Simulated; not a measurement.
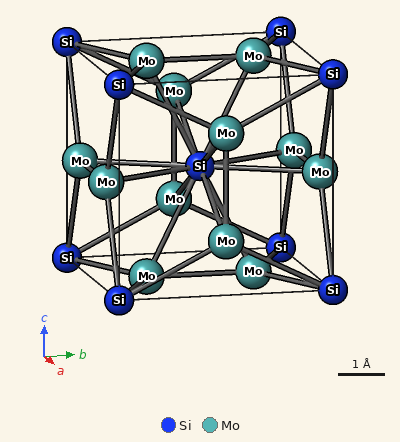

The structure as given in the input (ball-and-stick view of the cell of the calculation, seen slightly off an axis). Near neighbours in the crystal (not all of them lie inside the picture): Si has 12 Mo at 2.73 Å; Mo has 2 Mo at 2.44 Å and 4 Si at 2.73 Å.

**Run report: Mo3Si, single-point calculation**

System: Mo3Si (8 atoms in the cell).
Method: DFT PBE, scalar-relativistic, plane waves, PAW; levels and slopes on a dense k mesh at the converged density, no spin polarisation.

The structure derives from an entry of the Crystallography Open Database.

Input file
```yaml
crystal:
  lattice:
    - [4.889, 0.0, 0.0]
    - [0.0, 4.889, 0.0]
    - [0.0, 0.0, 4.889]
  atoms:
    - { symbol: Si, position: [0.0, 0.0, 0.0] }
    - { symbol: Si, position: [0.5, 0.5, 0.5] }
    - { symbol: Mo, position: [0.25, 0.0, 0.5] }
    - { symbol: Mo, position: [0.5, 0.75, 0.0] }
    - { symbol: Mo, position: [0.75, 0.0, 0.5] }
    - { symbol: Mo, position: [0.5, 0.25, 0.0] }
    - { symbol: Mo, position: [0.0, 0.5, 0.75] }
    - { symbol: Mo, position: [0.0, 0.5, 0.25] }
basis:
  ecutwfc: 420
kpoints:
  mp_grid: { grid: [8, 8, 8] }
hamiltonian:
  xc: pbe
scf:
  occupations: { method: gaussian, width: 0.05 }
output:
  forces: true
  eigenvalues: true
  eigenstates:
    nscf_kmesh: { grid: [22, 22, 22] }
    top_band: c6
    de_dk: true
    localisation: true
  stress: true
checkpoint:
  write: ck
  compress: false
  write_wavefunctions: false
  write_every: 100000
```

Machine: 2 threads of Intel Xeon (Granite Rapids), 32 GiB of memory available, shared host.

Launch command:
```bash
dft run input.yaml --threads 2 --pin off --max-ram 5120MiB --backend cpu --events-out ev --progress --plain --runs-dir out
```

Output
```
Engine: dft, x86_64-unknown-linux-gnu
Pseudopotentials: kind: paw
Pseudopotential: Si, paw, valence charge 4, recommended cutoff 420 eV (normal), Si.paw
Pseudopotential: Mo, paw, valence charge 14, recommended cutoff 420 eV (normal), Mo.paw
Functional definition: PBE
  parameter kappa = 0.804
  parameter beta = 0.06672455060314922
  exchange = pbe_x(kappa = kappa, mu = beta*pi^2/3)
  correlation = pbe_c(beta = beta)
Crystal: 8 atoms, lattice volume = 116.858 Å³
Basis set: ecut = 420 eV, 2301 PW (Γ), exchange–correlation on 72×72×72 points (8 copies of the dense FFT grid, shifted against one another)
Bands: 56, of which v1, the nominal top of the filled ones, is band 46 counted from 1 (45 counted from 0)
Symmetry: 48 space group operations
Space group: Pm-3n (ITA 223), of the structure as read, at distance tolerance 4.9e-5 Å
k-points: 35 of 512
Non-local potential: Si, projectors of the file, l = 0: 2, l = 1: 2, l = 2: 2
Non-local potential: Mo, projectors of the file, l = 0: 3, l = 1: 2, l = 2: 2, l = 3: 1
PAW form: soft (Blöchl's): semilocal exchange-correlation on the pseudo side does not see the compensation charge
PAW one-centre angular grid: Si, 110 points (default); XC on 64 Gauss nodes
PAW one-centre angular grid: Mo, 590 points (default); XC on 64 Gauss nodes
Initial density: superposition of atomic densities (neutral atoms: chi_scale 0, normalization atom), corrected by the library's trained network
Initial wavefunctions: pseudopotential atomic-orbital guess
Functional: x = pbe(κ = 0.804, μ = 0.2195149727645171), c = pbe(β = 0.06672455060314922)
SCF iter   1: F=—  HF=-31010.286529 eV  |F-HF|=—  |Δ(HF+E_count)|=         —  Δρ=4.62e-3  dr2=1.33e-2  ethr=1.77e-3  ⟨swp⟩=5.7  Hψ=6880  notcnv=0
preconditioner: auto → Kerker (q_TF=auto, 2.622 Å⁻¹)  [metal: Δε(μ)=0.013 eV  Ē_g=5.278 eV  σ=0.050 eV  W_gap=0.15  n_scr=32 (ndim 8)  ℏωp=22.8 eV  f_vac=0.000  D(μ)=5.12/eV (n_scr^D=32)]
SCF iter   2: F=—  HF=-31010.286499 eV  |F-HF|=—  |Δ(HF+E_count)|=   3.00e-5  Δρ=2.57e-3  dr2=4.17e-3  ethr=1.45e-5  ⟨swp⟩=1.8  Hψ=2594  notcnv=0  defer=17
SCF iter   3: F=—  HF=-31010.286234 eV  |F-HF|=—  |Δ(HF+E_count)|=   2.65e-4  Δρ=3.23e-4  dr2=5.21e-5  ethr=4.53e-6  ⟨swp⟩=2.8  Hψ=3240  notcnv=0  defer=17
SCF iter   4: F=—  HF=-31010.286232 eV  |F-HF|=—  |Δ(HF+E_count)|=   1.73e-6  Δρ=5.79e-5  dr2=2.67e-6  ethr=5.66e-8  ⟨swp⟩=2.1  Hψ=3435  notcnv=0  defer=17
SCF iter   5: F=—  HF=-31010.286232 eV  |F-HF|=—  |Δ(HF+E_count)|=   2.72e-7  Δρ=1.09e-5  dr2=6.05e-8  ethr=2.91e-9  ⟨swp⟩=2.4  Hψ=2934  notcnv=0  defer=17
SCF iter   6: F=—  HF=-31010.286232 eV  |F-HF|=—  |Δ(HF+E_count)|=   1.50e-8  Δρ=1.58e-6  dr2=1.29e-9  ethr=6.57e-11  ⟨swp⟩=2.0  Hψ=2726  notcnv=0  defer=17
SCF iter   7: F=—  HF=-31010.286232 eV  |F-HF|=—  |Δ(HF+E_count)|=  3.93e-10  Δρ=1.85e-7  dr2=2.82e-11  ethr=1.40e-12  ⟨swp⟩=1.5  Hψ=2225  notcnv=0  defer=17
SCF iter   8: F=-31010.286232 eV  HF=-31010.286232 eV  |F-HF|=1.82e-11  |Δ(HF+E_count)|=  1.46e-11  Δρ=3.47e-8  dr2=8.16e-13  ethr=1.00e-12  ⟨swp⟩=9.1  Hψ=8710  notcnv=0
SCF 1 converged in 8 iterations: F = -31010.286232 eV  dr2 = 8.16e-13
  greatest PAW one-centre occupation: 0.998 electrons in one spin orbital (limit 2), on the Mo atom at site 7 (counted from 0), in its partial waves of l = 0
```

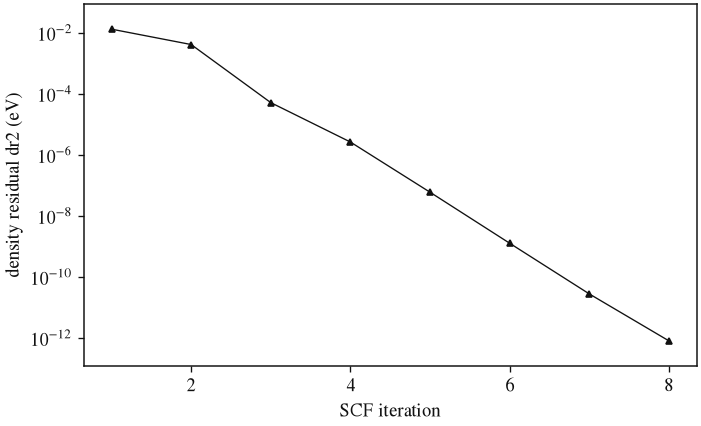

Convergence of the self-consistent field: density residual dr2 against the SCF iteration. The residual falls at every step.

```
NSCF: frozen V_eff on 364 k-points
SCF converged after 8 iterations
Free energy (F): -31010.286232 eV
Harris-Foulkes:  -31010.286232 eV  (|F-HF|=1.82e-11)
Internal energy: -31010.280259 eV  (E = F + TS)
E sigma→0 (E₀):  -31010.283246 eV
Entropy (-TS):   -0.005973 eV (-0.747 meV/atom)
Fermi energy:    19.761187 eV
--- Per-component energies (eV) ---
  E_band       = -343.892098
  E_kinetic    = 2746.070138
  E_local      = -5516.902292  (includes V_loc(G=0)·N_el)
  E_nonlocal   = 908.537591
  E_hartree    = 1933.469692
  E_xc         = -1218.374619
  E_vxc        = -1477.324724  (∫ρ·V_xc dr)
  E_paw        = -20235.048460  (= ΣΔE_a)
  E_vpaw       = -871.212545  (= ΣTr[D̂ρ^β])
  E_aug_tail   = 0.000336  (compensation charges beyond the density's cutoff)
  E_ewald      = -9628.032645
  E_smearing   = -0.005973  (= −TS)
  E_closure    = 0.000000  (closes the sum)
  Σ components = -31010.286232   (vs F -31010.286232, Δ=0.00e0)
--- Forces (eV/Å), atoms counted from 1 ---
  atom   1  Si    -0.00000000     0.00000000     0.00000000
  atom   2  Si    -0.00000000     0.00000000     0.00000000
  atom   3  Mo    -0.00000000     0.00000000     0.00000000
  atom   4  Mo    -0.00000000    -0.00000000     0.00000000
  atom   5  Mo    -0.00000000    -0.00000000     0.00000000
  atom   6  Mo     0.00000000     0.00000000     0.00000000
  atom   7  Mo    -0.00000000    -0.00000000     0.00000000
  atom   8  Mo    -0.00000000     0.00000000     0.00000000
  max |Σ_I F_I| component: 4.09e-17 eV/Å
--- Stress (GPa, compression-positive) ---
        2.683400       0.000000       0.000000
        0.000000       2.683400      -0.000000
        0.000000      -0.000000       2.683400
  P = ⅓ Tr σ = 2.6834 GPa (26.834 kbar)
--- Band table (eV; the first three rows and the last of 35) ---
  k-point 0: bands = ["-41.5335", "-41.4181", "-41.4181", "-41.0881", "-41.0881", "-41.0881", "-16.7575", "-16.7575", "-16.5541", "-15.7755", "-15.7755", "-15.7755", "-15.2789", "-15.2789", "-15.2789", "-15.2506", "-15.2506", "-15.2506", "-15.1229", "-15.1229", "-15.1229", "-14.3596", "-14.3596", "-14.3596", "9.2124", "10.8188", "14.3795", "14.3795", "14.3795", "14.8199", "14.8199", "14.8199", "15.1096", "15.1096", "15.5688", "16.7378", "16.7378", "16.7378", "16.7635", "17.5764", "17.5764", "17.5764", "18.1780", "18.1780", "20.9887", "20.9887", "20.9887", "21.8023", "22.1042", "22.1042", "22.3841", "22.3841", "22.3841", "22.4611", "22.4611", "22.4611"]
  k-point 1: bands = ["-41.5264", "-41.4215", "-41.4088", "-41.1023", "-41.0881", "-41.0881", "-16.7546", "-16.7151", "-16.5247", "-15.7729", "-15.7729", "-15.7523", "-15.3131", "-15.3131", "-15.2730", "-15.2691", "-15.2120", "-15.2120", "-15.1301", "-15.1301", "-15.1290", "-14.4578", "-14.3598", "-14.3598", "9.3145", "10.7829", "14.4297", "14.4297", "14.4802", "14.5804", "14.8841", "14.8841", "15.0447", "15.4309", "15.6970", "16.4583", "16.6178", "16.6178", "16.8079", "17.5679", "17.7012", "17.7012", "18.2415", "18.2701", "20.7578", "20.8889", "20.8889", "21.8281", "21.9382", "21.9811", "22.2351", "22.2351", "22.2698", "22.3771", "22.3771", "22.5545"]
  k-point 2: bands = ["-41.5083", "-41.4310", "-41.3798", "-41.1422", "-41.0881", "-41.0881", "-16.7458", "-16.6799", "-16.3497", "-15.7670", "-15.7670", "-15.6886", "-15.3450", "-15.3450", "-15.3223", "-15.2563", "-15.1714", "-15.1714", "-15.1461", "-15.1449", "-15.1449", "-14.7321", "-14.3604", "-14.3604", "9.5957", "10.6943", "14.0136", "14.5644", "14.5644", "14.6717", "15.0241", "15.0241", "15.2058", "15.7515", "16.0578", "16.2378", "16.4943", "16.4943", "16.9320", "17.5316", "17.7873", "17.7873", "18.3028", "18.4226", "20.0186", "20.6991", "20.6991", "21.4920", "21.6520", "21.7981", "21.8645", "21.8645", "22.2655", "22.2928", "22.2928", "22.7332"]
  k-point 34: bands = ["-41.2758", "-41.2758", "-41.2758", "-41.2758", "-41.2758", "-41.2758", "-15.6815", "-15.6815", "-15.6628", "-15.6628", "-15.6628", "-15.6628", "-15.6628", "-15.6628", "-15.2790", "-15.2790", "-15.2790", "-15.2790", "-15.2790", "-15.2790", "-15.2030", "-15.2030", "-15.2030", "-15.2030", "11.1327", "11.1327", "14.9587", "14.9587", "14.9587", "14.9587", "14.9587", "14.9587", "16.6017", "16.6017", "16.6017", "16.6017", "16.6017", "16.6017", "17.9931", "17.9931", "17.9931", "17.9931", "18.5421", "18.5421", "18.5421", "18.5421", "18.5421", "18.5421", "21.0057", "21.0057", "21.0057", "21.0057", "21.0057", "21.0057", "21.9811", "21.9811"]
--- Fermi surface from the table of eigenstates, both spin states counted (twice the sheets' area in a run without spin) ---
  How far the three rows differ hints at the mesh's error and does not bound it.
  reading                E - E_F (eV)   area (Å⁻²)  resistivity times mean free path along x, y, z (Ω·m²), under one mean free path over the surface
  by tetrahedra               -0.0118       30.873  9.9022e-16  9.9022e-16  9.9022e-16
  by the states' slopes  not read: the table lacks a row of a band that the level cuts (widen output.eigenstates.e_range, raise output.eigenstates.top_band)
  on every second point       -0.0096       28.793  1.0618e-15  1.0618e-15  1.0618e-15
```

Results in brief

| quantity | value |
| --- | --- |
| outcome | converged |
| space group (tolerance 0.01 Å) | Pm-3n (223) |
| electrons treated | 92 |
| free energy | −31010.2862 eV |
| Fermi energy | 19.761 eV |
| pressure | 2.68 GPa |
| largest force (length of the vector) | under 0.001 eV/Å |
| wall time | 30 s (CPU time 60 s) |
| peak memory | 1.2 GiB |
